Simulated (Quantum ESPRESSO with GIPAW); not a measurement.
# Chemical-shift anisotropy of ¹⁹F in CsBrF₆

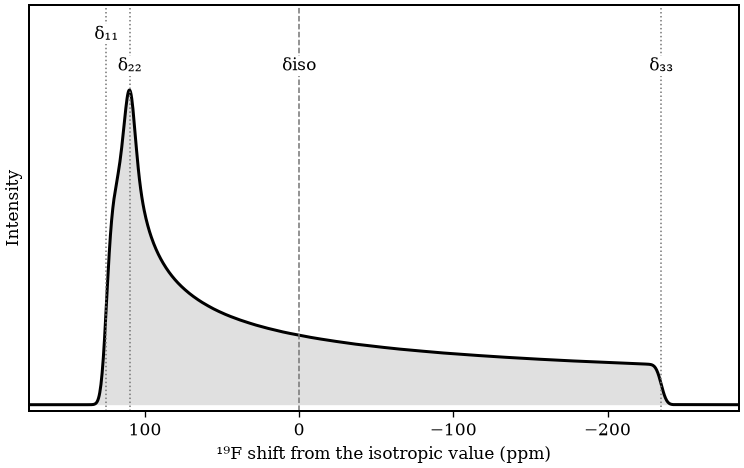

CsBrF₆ in the trigonal space group R3̄. Shieldings were computed by the GIPAW method with PBEsol in Quantum ESPRESSO, after the atoms had been relaxed in the given cell. The plot shows what the F site would give in a powder that doesn't spin, from the shielding tensor alone; couplings to other nuclei are left out, and 6.5 ppm of broadening is added. No reference line is used, so all values count from the isotropic shift.

Each F atom has one Br and two Cs at 1.89 to 3.26 Å. The pattern begins at δ₁₁ = 125.1 ppm, peaks at δ₂₂ = 109.8 ppm and ends at δ₃₃ = −234.9 ppm: the shifts with the field along each of the tensor's own axes. The span is 360.0 ppm. Fast spinning at the magic angle would gather all this into one line at zero, the mean of the three. The most shielded direction (δ₃₃) points along the short bond to Br.

Wall times in the study that this comes from, which may hold more runs than are used here (PBEsol, CsBrF6, 8 atoms, k-mesh 4×4×4, cutoff 65 Ry), all on 4 MPI ranks of Arm Neoverse V1, shared host:

| program | run | wall time |
| --- | --- | --- |
| Quantum ESPRESSO's pw.x | SCF | 44 s |
| Quantum ESPRESSO's gipaw.x | NMR shieldings | 14 min |

Each time is that of one step. Some steps read the files of earlier runs, which need not all be listed here.

[This study's Quantum ESPRESSO runs used a patched development version (8.0dev).]
